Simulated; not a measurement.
# C₆H₁₄O: single points with varied inputs

Aim: run C₆H₁₄O under a spread of inputs, and see what each costs and gives.

Program: an electronic-structure code, Gaussian basis. Level of theory: the settings change from run to run. These are calculated values, not measurements.

**1. The geometry**

An earlier PBE0-D4 in a triple-zeta def2 set relaxation fixed the geometry.

SMILES `CC(C)C(C)(C)O`, 21 atoms, charge 0, spin multiplicity 1.

Atoms are counted from 1 here; the program's logs count them from 0.

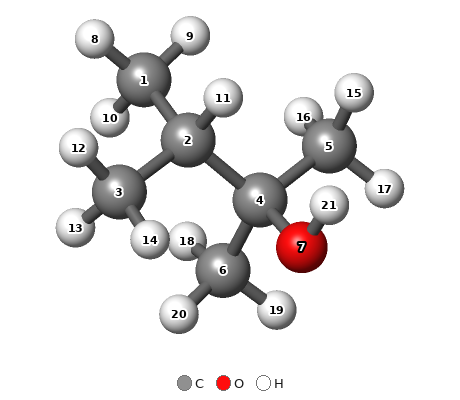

The structure; carbon grey, oxygen red, hydrogen white; atoms are numbered from 1 in the order of the file.

**2. wB97/cc-pVTZ**

Options: high accuracy.

File in.yaml:

```yaml
crystal:
  periodic: [false, false, false]
  atoms:
    - {symbol: C, position_ang: [0.208300, -1.633910, -0.811687]}
    - {symbol: C, position_ang: [0.769191, -0.378000, -0.158034]}
    - {symbol: C, position_ang: [1.565060, 0.435010, -1.169576]}
    - {symbol: C, position_ang: [-0.291077, 0.472928, 0.575896]}
    - {symbol: C, position_ang: [-1.042096, -0.357299, 1.609153]}
    - {symbol: C, position_ang: [-1.271298, 1.142354, -0.370003]}
    - {symbol: O, position_ang: [0.366745, 1.550066, 1.243918]}
    - {symbol: H, position_ang: [1.010132, -2.192154, -1.301167]}
    - {symbol: H, position_ang: [-0.266446, -2.304000, -0.093267]}
    - {symbol: H, position_ang: [-0.527410, -1.384979, -1.581611]}
    - {symbol: H, position_ang: [1.465624, -0.703012, 0.630135]}
    - {symbol: H, position_ang: [2.441377, -0.125843, -1.503607]}
    - {symbol: H, position_ang: [0.965610, 0.657668, -2.056505]}
    - {symbol: H, position_ang: [1.903110, 1.379485, -0.741458]}
    - {symbol: H, position_ang: [-0.344446, -0.887707, 2.266184]}
    - {symbol: H, position_ang: [-1.694670, -1.098633, 1.145153]}
    - {symbol: H, position_ang: [-1.657495, 0.302805, 2.223260]}
    - {symbol: H, position_ang: [-1.811963, 0.405599, -0.966260]}
    - {symbol: H, position_ang: [-1.998337, 1.718294, 0.205504]}
    - {symbol: H, position_ang: [-0.755064, 1.829004, -1.041472]}
    - {symbol: H, position_ang: [0.965153, 1.172322, 1.895431]}
basis:
  gaussian: {orbitals: cc-pVTZ}
hamiltonian: {xc: {name: wB97}}
accuracy: high
```

Launch:

```sh
$ dft run in.yaml --threads 2 --pin off --events-out ev --progress --plain --max-ram 32768MiB --backend cuda --devices 0, --max-vram 18GiB
```

Standard output:

```text
Functional definition: wB97
  name "wB97"
  cite "Chai & Head-Gordon, J. Chem. Phys. 128, 084106 (2008) doi:10.1063/1.2834918"
  cite "Becke, J. Chem. Phys. 107, 8554 (1997) doi:10.1063/1.475007"
  parameter omega = 0.4/bohr
  parameter cx1 = 1.13116
  parameter cx2 = -2.74915
  parameter cx3 = 12.0900
  parameter cx4 = -5.71642
  parameter css1 = -2.55352
  parameter css2 = 11.8926
  parameter css3 = -26.9452
  parameter css4 = 17.0927
  parameter cos1 = 3.99051
  parameter cos2 = -17.0066
  parameter cos3 = 1.07292
  parameter cos4 = 8.88211
  # The coefficients of nought are those of the uniform gas.
  exchange = spin_sum(e_x_unif_sr(omega)*poly(b97_u_x, 1, cx1, cx2, cx3, cx4)) + exact_x_lr(omega)
  correlation = spin_sum(e_c_pw_same_spin*poly(b97_u_same, 1, css1, css2, css3, css4))
      + integral(e_c_pw_opposite_spin*poly(b97_u_opposite, 1, cos1, cos2, cos3, cos4))
7590 factors; integrals over basis functions are off by at most 1.9e-8 eV
1072 factors; integrals over basis functions are off by at most 2.5e-9 eV
mean field evaluation 1: about -8492.7693 eV, gradient 5.7e1 eV
mean field evaluation 2: about -8496.1640 eV, gradient 4.5e1 eV
mean field evaluation 4: about -8499.7219 eV, gradient 2.7e0 eV
mean field evaluation 8: about -8499.7285 eV, gradient 1.5e-1 eV
mean field evaluation 16: about -8499.7285 eV, gradient 5.4e-5 eV
mean field -8499.72854317 eV, -312.3592626385 hartree, gradient 5.2e-8 eV, S^2 0.000000; 0 other end points of the search recorded, 0 dependent functions left out
reference -8499.72854186 eV, -312.3592625903 hartree; 29, 29 occupied and 377, 377 virtual orbitals, 7590 factors
Total energy: -8499.72854186 eV, -312.3592625903 hartree
```

Wall time 19 s (1 × H100 (card shared with other runs) with 2 threads of AMD EPYC 7R13, shared host); peak host memory 2 GiB.

**3. BLYP/6-31++G****

Set apart from the defaults: atoms shaken by 0.15 Å, a point charge of 1.00 e beside it.

File in.yaml:

```yaml
crystal:
  periodic: [false, false, false]
  atoms:
    - {symbol: C, position_ang: [0.205302, -1.706142, -0.891281]}
    - {symbol: C, position_ang: [0.742015, -0.217068, 0.120489]}
    - {symbol: C, position_ang: [1.401530, 0.331221, -1.052211]}
    - {symbol: C, position_ang: [-0.070179, 0.672915, 0.504221]}
    - {symbol: C, position_ang: [-1.088097, -0.327569, 1.639475]}
    - {symbol: C, position_ang: [-1.378478, 1.179165, -0.334392]}
    - {symbol: O, position_ang: [0.467298, 1.606227, 0.947807]}
    - {symbol: H, position_ang: [1.135875, -2.348092, -1.484077]}
    - {symbol: H, position_ang: [-0.399014, -2.409503, -0.146345]}
    - {symbol: H, position_ang: [-0.648020, -1.722623, -1.734246]}
    - {symbol: H, position_ang: [1.655849, -0.850254, 1.019169]}
    - {symbol: H, position_ang: [2.538183, 0.188064, -1.459549]}
    - {symbol: H, position_ang: [0.891260, 0.490299, -2.035168]}
    - {symbol: H, position_ang: [2.092435, 1.231761, -0.591884]}
    - {symbol: H, position_ang: [-0.042116, -0.927025, 2.296109]}
    - {symbol: H, position_ang: [-1.662284, -1.170557, 1.008455]}
    - {symbol: H, position_ang: [-1.710149, 0.314090, 2.406779]}
    - {symbol: H, position_ang: [-1.582047, 0.535429, -1.118048]}
    - {symbol: H, position_ang: [-1.703000, 1.828342, 0.315584]}
    - {symbol: H, position_ang: [-0.769047, 1.703861, -1.063364]}
    - {symbol: H, position_ang: [0.992688, 1.353118, 1.848069]}
basis:
  gaussian: {orbitals: "6-31++G**", point_charges: [{charge: 1.00, position_ang: [7.375, -0.603, 0.129]}]}
hamiltonian: {xc: {name: BLYP}}
```

Launch:

```sh
$ dft run in.yaml --threads 2 --pin off --events-out ev --progress --plain --max-ram 32768MiB --backend cpu
```

Standard output:

```text
Functional definition: BLYP
  name "BLYP"
  cite "Becke, Phys. Rev. A 38, 3098 (1988) doi:10.1103/PhysRevA.38.3098"
  cite "Lee, Yang & Parr, Phys. Rev. B 37, 785 (1988) doi:10.1103/PhysRevB.37.785"
  parameter beta = 0.0042
  parameter a = 0.04918
  parameter b = 0.132
  parameter c = 0.2533
  parameter d = 0.349
  exchange = b88_x(beta = beta)
  correlation = lyp_c(a = a, b = b, c = c, d = d)
2194 factors; their error is unknown
mean field evaluation 1: about -8445.2673 eV, gradient 1.2e2 eV
mean field evaluation 2: about -8049.6381 eV, gradient 3.6e2 eV
mean field evaluation 4: about -8474.5638 eV, gradient 5.6e1 eV
mean field evaluation 8: about -8482.1229 eV, gradient 7.3e-1 eV
mean field evaluation 16: about -8481.9812 eV, gradient 6.3e-3 eV
mean field -8481.98120640 eV, -311.7070600419 hartree, gradient 6.9e-5 eV, S^2 0.000000; 0 other end points of the search recorded, 0 dependent functions left out
reference -8481.98174578 eV, -311.7070798636 hartree; 29, 29 occupied and 188, 188 virtual orbitals, 2194 factors
Total energy: -8481.98174578 eV, -311.7070798636 hartree
```

Run time: 5.5 s. Hardware: 2 threads of AMD EPYC 7R13, shared host.

**4. revPBE0/6-31++G****

Set apart from the defaults: atoms shaken by 0.08 Å, D4 dispersion, the search for lower states set to light.

File in.yaml:

```yaml
crystal:
  periodic: [false, false, false]
  atoms:
    - {symbol: C, position_ang: [0.287536, -1.663303, -0.855513]}
    - {symbol: C, position_ang: [0.710561, -0.301436, -0.230757]}
    - {symbol: C, position_ang: [1.513164, 0.342127, -1.224132]}
    - {symbol: C, position_ang: [-0.262864, 0.495738, 0.709902]}
    - {symbol: C, position_ang: [-1.056785, -0.284150, 1.629898]}
    - {symbol: C, position_ang: [-1.373928, 1.116133, -0.434249]}
    - {symbol: O, position_ang: [0.389539, 1.616474, 1.105817]}
    - {symbol: H, position_ang: [1.122540, -2.057266, -1.431662]}
    - {symbol: H, position_ang: [-0.291963, -2.270957, -0.242475]}
    - {symbol: H, position_ang: [-0.455444, -1.421279, -1.623830]}
    - {symbol: H, position_ang: [1.408644, -0.709739, 0.805713]}
    - {symbol: H, position_ang: [2.430825, -0.001730, -1.362537]}
    - {symbol: H, position_ang: [0.983356, 0.770230, -2.094424]}
    - {symbol: H, position_ang: [1.929974, 1.502157, -0.937254]}
    - {symbol: H, position_ang: [-0.273244, -0.925614, 2.169956]}
    - {symbol: H, position_ang: [-1.678793, -1.120476, 1.223651]}
    - {symbol: H, position_ang: [-1.526536, 0.322744, 2.258936]}
    - {symbol: H, position_ang: [-1.783371, 0.350779, -0.964140]}
    - {symbol: H, position_ang: [-1.916814, 1.710636, 0.155010]}
    - {symbol: H, position_ang: [-0.715425, 1.752318, -1.004861]}
    - {symbol: H, position_ang: [0.909443, 1.331691, 2.064920]}
basis:
  gaussian: {orbitals: "6-31++G**"}
hamiltonian: {xc: {name: revPBE0}, dispersion: d4}
scf: {lower_state_search: light}
output: {forces: true}
```

Same command.

Standard output, cut to the lines that bear on the results:

```text
Functional definition: revPBE0
  name "revPBE0"
  cite "Zhang & Yang, Phys. Rev. Lett. 80, 890 (1998) doi:10.1103/PhysRevLett.80.890"
  cite "Adamo & Barone, J. Chem. Phys. 110, 6158 (1999) doi:10.1063/1.478522"
  cite "Perdew, Burke & Ernzerhof, Phys. Rev. Lett. 77, 3865 (1996) doi:10.1103/PhysRevLett.77.3865"
[...]
1976 factors; integrals over basis functions are off by at most 9.1e-4 eV
[...]
mean field -8490.90343236 eV, -312.0349457981 hartree, gradient 7.9e-6 eV, S^2 0.000000; 0 other end points of the search recorded, 0 dependent functions left out
[...]
reference -8490.90353131 eV, -312.0349494345 hartree; 29, 29 occupied and 188, 188 virtual orbitals, 1976 factors
Total energy: -8491.99527491 eV, -312.0750702720 hartree
Atom 0 at     0.287536    -1.663303    -0.855513 Å, force    -0.625632     2.845192    -1.463552 eV/Å
[...]
Atom 11 at     2.430825    -0.001730    -1.362537 Å, force     3.854497    -2.592762    -1.394261 eV/Å
Atom 12 at     0.983356     0.770230    -2.094424 Å, force     0.036653    -1.355989    -0.289168 eV/Å
Atom 13 at     1.929974     1.502157    -0.937254 Å, force    -1.257637    -2.678290     0.297340 eV/Å
Atom 14 at    -0.273244    -0.925614     2.169956 Å, force    -0.873986     0.768963     0.307641 eV/Å
Atom 15 at    -1.678793    -1.120476     1.223651 Å, force     0.085000     1.245337    -0.186172 eV/Å
Atom 16 at    -1.526536     0.322744     2.258936 Å, force    -2.473450     2.412398     3.029931 eV/Å
Atom 17 at    -1.783371     0.350779    -0.964140 Å, force    -1.618962    -2.031529    -1.482483 eV/Å
Atom 18 at    -1.916814     1.710636     0.155010 Å, force    -3.161374     2.276126     1.953269 eV/Å
Atom 19 at    -0.715425     1.752318    -1.004861 Å, force    -0.112497     0.247668    -0.728949 eV/Å
Atom 20 at     0.909443     1.331691     2.064920 Å, force    -1.904743     1.358362    -3.994204 eV/Å
Dipole moment:    -0.036093    -0.242986     0.158566 e Å
```

It took 9.5 s on 2 threads of AMD EPYC 7R13, shared host.

Largest force 8.566 eV/Å, dipole 1.40 D.

**5. revPBE/def2-mTZVPP**

File in.yaml:

```yaml
crystal:
  periodic: [false, false, false]
  atoms:
    - {symbol: C, position_ang: [0.208300, -1.633910, -0.811687]}
    - {symbol: C, position_ang: [0.769191, -0.378000, -0.158034]}
    - {symbol: C, position_ang: [1.565060, 0.435010, -1.169576]}
    - {symbol: C, position_ang: [-0.291077, 0.472928, 0.575896]}
    - {symbol: C, position_ang: [-1.042096, -0.357299, 1.609153]}
    - {symbol: C, position_ang: [-1.271298, 1.142354, -0.370003]}
    - {symbol: O, position_ang: [0.366745, 1.550066, 1.243918]}
    - {symbol: H, position_ang: [1.010132, -2.192154, -1.301167]}
    - {symbol: H, position_ang: [-0.266446, -2.304000, -0.093267]}
    - {symbol: H, position_ang: [-0.527410, -1.384979, -1.581611]}
    - {symbol: H, position_ang: [1.465624, -0.703012, 0.630135]}
    - {symbol: H, position_ang: [2.441377, -0.125843, -1.503607]}
    - {symbol: H, position_ang: [0.965610, 0.657668, -2.056505]}
    - {symbol: H, position_ang: [1.903110, 1.379485, -0.741458]}
    - {symbol: H, position_ang: [-0.344446, -0.887707, 2.266184]}
    - {symbol: H, position_ang: [-1.694670, -1.098633, 1.145153]}
    - {symbol: H, position_ang: [-1.657495, 0.302805, 2.223260]}
    - {symbol: H, position_ang: [-1.811963, 0.405599, -0.966260]}
    - {symbol: H, position_ang: [-1.998337, 1.718294, 0.205504]}
    - {symbol: H, position_ang: [-0.755064, 1.829004, -1.041472]}
    - {symbol: H, position_ang: [0.965153, 1.172322, 1.895431]}
basis:
  gaussian: {orbitals: def2-mTZVPP}
hamiltonian: {xc: {name: revPBE}}
output: {forces: true}
```

The command is unchanged.

Standard output, cut to the lines that bear on the results:

```text
Functional definition: revPBE
  name "revPBE"
  cite "Zhang & Yang, Phys. Rev. Lett. 80, 890 (1998) doi:10.1103/PhysRevLett.80.890"
  cite "Perdew, Burke & Ernzerhof, Phys. Rev. Lett. 77, 3865 (1996) doi:10.1103/PhysRevLett.77.3865"
[...]
2067 factors; their error is unknown
[...]
mean field -8497.85902685 eV, -312.2905591809 hartree, gradient 1.7e-5 eV, S^2 0.000000; 0 other end points of the search recorded, 0 dependent functions left out
[...]
reference -8497.85907919 eV, -312.2905611045 hartree; 29, 29 occupied and 179, 179 virtual orbitals, 2067 factors
Total energy: -8497.85907919 eV, -312.2905611045 hartree
Atom 0 at     0.208300    -1.633910    -0.811687 Å, force    -0.041364    -0.211170    -0.100507 eV/Å
Atom 1 at     0.769191    -0.378000    -0.158034 Å, force     0.123131    -0.099472     0.040376 eV/Å
[...]
Atom 11 at     2.441377    -0.125843    -1.503607 Å, force     0.246278    -0.124463    -0.104706 eV/Å
Atom 12 at     0.965610     0.657668    -2.056505 Å, force    -0.112633     0.067854    -0.246536 eV/Å
Atom 13 at     1.903110     1.379485    -0.741458 Å, force     0.117967     0.248293     0.079277 eV/Å
Atom 14 at    -0.344446    -0.887707     2.266184 Å, force     0.143571    -0.143706     0.185276 eV/Å
Atom 15 at    -1.694670    -1.098633     1.145153 Å, force    -0.197807    -0.204334    -0.072201 eV/Å
Atom 16 at    -1.657495     0.302805     2.223260 Å, force    -0.173773     0.143596     0.181036 eV/Å
Atom 17 at    -1.811963     0.405599    -0.966260 Å, force    -0.160805    -0.148608    -0.162227 eV/Å
Atom 18 at    -1.998337     1.718294     0.205504 Å, force    -0.210161     0.163953     0.115789 eV/Å
Atom 19 at    -0.755064     1.829004    -1.041472 Å, force     0.086311     0.193230    -0.185482 eV/Å
Atom 20 at     0.965153     1.172322     1.895431 Å, force     0.371077    -0.210187     0.409286 eV/Å
Dipole moment:     0.039987    -0.292756     0.051959 e Å
```

It took 5 s on 2 threads of AMD EPYC 7R13, shared host.

Largest force 0.999 eV/Å, dipole 1.44 D.

**6. PBE/def2-mTZVPP**

Set apart from the defaults: multiplicity 3, a grid of angular degree 47, D3(BJ) dispersion, high accuracy.

in.yaml, as its differences from that of step 5:

```diff
@@ -25,4 +25,5 @@
 basis:
-  gaussian: {orbitals: def2-mTZVPP}
-hamiltonian: {xc: {name: revPBE}}
-output: {forces: true}
+  gaussian: {orbitals: def2-mTZVPP, final_grid: {core_spheres: 20, valence_spheres: 16, degree: 47}}
+magnetization: {spin_polarized: true, initial_magnetization: 2}
+hamiltonian: {xc: {name: PBE}, dispersion: d3bj}
+accuracy: high
```

Same command.

Standard output:

```text
Functional definition: PBE
  name "PBE"
  cite "Perdew, Burke & Ernzerhof, Phys. Rev. Lett. 77, 3865 (1996) doi:10.1103/PhysRevLett.77.3865"
  parent pbe
  parameter kappa = 0.804
  parameter beta = 0.06672455060314922
  exchange = pbe_x(kappa = kappa, mu = beta*pi^2/3)
  correlation = pbe_c(beta = beta)
4899 factors; integrals over basis functions are off by at most 6.7e-8 eV
mean field evaluation 1: about -8454.1759 eV, gradient 7.4e1 eV
mean field evaluation 2: about -8369.2844 eV, gradient 1.5e2 eV
mean field evaluation 4: about -8473.9187 eV, gradient 4.1e1 eV
mean field evaluation 8: about -8482.0778 eV, gradient 5.5e-1 eV
mean field evaluation 16: about -8482.0786 eV, gradient 1.6e-3 eV
mean field evaluation 32: about -8480.1563 eV, gradient 8.6e0 eV
mean field evaluation 64: about -8480.9650 eV, gradient 2.1e0 eV
mean field -8482.07859858 eV, -311.7106391383 hartree, gradient 5.0e-8 eV, S^2 2.002227; 4 other end points of the search recorded, 0 dependent functions left out
reference -8482.07860296 eV, -311.7106392994 hartree; 30, 28 occupied and 178, 180 virtual orbitals, 4899 factors
Total energy: -8482.59833651 eV, -311.7297391552 hartree
```

Wall time 34 s (2 threads of AMD EPYC 7R13, shared host); peak memory 1.6 GiB.

⟨S²⟩ 2.002.

**7. rPW86-PBE/6-31++G****

This run has density fitting with def2-universal-jkfit, D3(BJ) dispersion, relativity set to none.

in.yaml, as its differences from that of step 6:

```diff
@@ -25,5 +25,3 @@
 basis:
-  gaussian: {orbitals: def2-mTZVPP, final_grid: {core_spheres: 20, valence_spheres: 16, degree: 47}}
-magnetization: {spin_polarized: true, initial_magnetization: 2}
-hamiltonian: {xc: {name: PBE}, dispersion: d3bj}
-accuracy: high
+  gaussian: {orbitals: "6-31++G**", fitting: {mean_field: def2-universal-jkfit}}
+hamiltonian: {xc: {name: rPW86-PBE}, dispersion: d3bj, pseudopotentials: {relativity: none}}
```

Launched as before.

Standard output:

```text
Functional definition: rPW86-PBE
  name "rPW86-PBE"
  cite "Murray, Lee & Langreth, J. Chem. Theory Comput. 5, 2754 (2009) doi:10.1021/ct900365q"
  cite "Perdew, Burke & Ernzerhof, Phys. Rev. Lett. 77, 3865 (1996) doi:10.1103/PhysRevLett.77.3865"
  parent pbe
  exchange = rpw86_x
  correlation = pbe_c
779 factors; integrals over basis functions are off by at most 2.0e-1 eV
mean field evaluation 1: about -8485.0568 eV, gradient 1.2e2 eV
mean field evaluation 2: about -8319.3352 eV, gradient 2.7e2 eV
mean field evaluation 4: about -8516.2292 eV, gradient 2.4e1 eV
mean field evaluation 8: about -8517.4155 eV, gradient 3.6e-1 eV
mean field evaluation 16: about -8517.4184 eV, gradient 2.0e-4 eV
mean field -8517.41836552 eV, -313.0093516193 hartree, gradient 3.0e-5 eV, S^2 0.000000; 0 other end points of the search recorded, 0 dependent functions left out
reference -8517.41857548 eV, -313.0093593354 hartree; 29, 29 occupied and 188, 188 virtual orbitals, 779 factors
Total energy: -8517.94387388 eV, -313.0286636955 hartree
```

It took 11 s on 2 threads of AMD EPYC 7R13, shared host.

**8. BLYP/6-31++G****

This run has D3(BJ) dispersion.

in.yaml, as its differences from that of step 7:

```diff
@@ -25,3 +25,4 @@
 basis:
-  gaussian: {orbitals: "6-31++G**", fitting: {mean_field: def2-universal-jkfit}}
-hamiltonian: {xc: {name: rPW86-PBE}, dispersion: d3bj, pseudopotentials: {relativity: none}}
+  gaussian: {orbitals: "6-31++G**"}
+hamiltonian: {xc: {name: BLYP}, dispersion: d3bj}
+output: {forces: true}
```

Same command.

Standard output:

```text
Functional definition: BLYP
  name "BLYP"
  cite "Becke, Phys. Rev. A 38, 3098 (1988) doi:10.1103/PhysRevA.38.3098"
  cite "Lee, Yang & Parr, Phys. Rev. B 37, 785 (1988) doi:10.1103/PhysRevB.37.785"
  parameter beta = 0.0042
  parameter a = 0.04918
  parameter b = 0.132
  parameter c = 0.2533
  parameter d = 0.349
  exchange = b88_x(beta = beta)
  correlation = lyp_c(a = a, b = b, c = c, d = d)
2194 factors; their error is unknown
mean field evaluation 1: about -8461.0115 eV, gradient 1.2e2 eV
mean field evaluation 2: about -8268.9493 eV, gradient 2.8e2 eV
mean field evaluation 4: about -8492.6495 eV, gradient 2.6e1 eV
mean field evaluation 8: about -8494.0329 eV, gradient 3.6e-1 eV
mean field evaluation 16: about -8493.9007 eV, gradient 2.4e-3 eV
mean field -8493.90074190 eV, -312.1450948922 hartree, gradient 2.9e-5 eV, S^2 0.000000; 0 other end points of the search recorded, 0 dependent functions left out
the calculation of the forces begins
reference -8493.90128046 eV, -312.1451146837 hartree; 29, 29 occupied and 188, 188 virtual orbitals, 2194 factors
Total energy: -8494.94808808 eV, -312.1835841545 hartree
Atom 0 at     0.208300    -1.633910    -0.811687 Å, force    -0.086976    -0.287581    -0.111254 eV/Å
Atom 1 at     0.769191    -0.378000    -0.158034 Å, force     0.146190    -0.072754     0.106702 eV/Å
Atom 2 at     1.565060     0.435010    -1.169576 Å, force     0.215897     0.155427    -0.197384 eV/Å
Atom 3 at    -0.291077     0.472928     0.575896 Å, force    -0.233928    -0.383077    -0.216259 eV/Å
Atom 4 at    -1.042096    -0.357299     1.609153 Å, force    -0.185720    -0.167123     0.238627 eV/Å
Atom 5 at    -1.271298     1.142354    -0.370003 Å, force    -0.222330     0.176306    -0.203008 eV/Å
Atom 6 at     0.366745     1.550066     1.243918 Å, force     0.028720     1.105772     0.026996 eV/Å
Atom 7 at     1.010132    -2.192154    -1.301167 Å, force     0.219546    -0.181210    -0.148670 eV/Å
Atom 8 at    -0.266446    -2.304000    -0.093267 Å, force    -0.136247    -0.207379     0.176497 eV/Å
Atom 9 at    -0.527410    -1.384979    -1.581611 Å, force    -0.209681     0.050975    -0.216942 eV/Å
Atom 10 at     1.465624    -0.703012     0.630135 Å, force     0.205746    -0.105390     0.213436 eV/Å
Atom 11 at     2.441377    -0.125843    -1.503607 Å, force     0.261227    -0.151330    -0.111631 eV/Å
Atom 12 at     0.965610     0.657668    -2.056505 Å, force    -0.150376     0.073942    -0.258856 eV/Å
Atom 13 at     1.903110     1.379485    -0.741458 Å, force     0.105572     0.269200     0.091875 eV/Å
Atom 14 at    -0.344446    -0.887707     2.266184 Å, force     0.176734    -0.163940     0.198598 eV/Å
Atom 15 at    -1.694670    -1.098633     1.145153 Å, force    -0.193508    -0.218124    -0.104069 eV/Å
Atom 16 at    -1.657495     0.302805     2.223260 Å, force    -0.186768     0.163044     0.189834 eV/Å
Atom 17 at    -1.811963     0.405599    -0.966260 Å, force    -0.153221    -0.186575    -0.172551 eV/Å
Atom 18 at    -1.998337     1.718294     0.205504 Å, force    -0.220636     0.172159     0.137785 eV/Å
Atom 19 at    -0.755064     1.829004    -1.041472 Å, force     0.106843     0.194578    -0.197795 eV/Å
Atom 20 at     0.965153     1.172322     1.895431 Å, force     0.512913    -0.236922     0.558069 eV/Å
Dipole moment:     0.036620    -0.324718     0.039225 e Å
```

Run time: 6.5 s. Hardware: 2 threads of AMD EPYC 7R13, shared host.

Largest force 1.106 eV/Å, dipole 1.58 D.

[end of part 1 of 2]
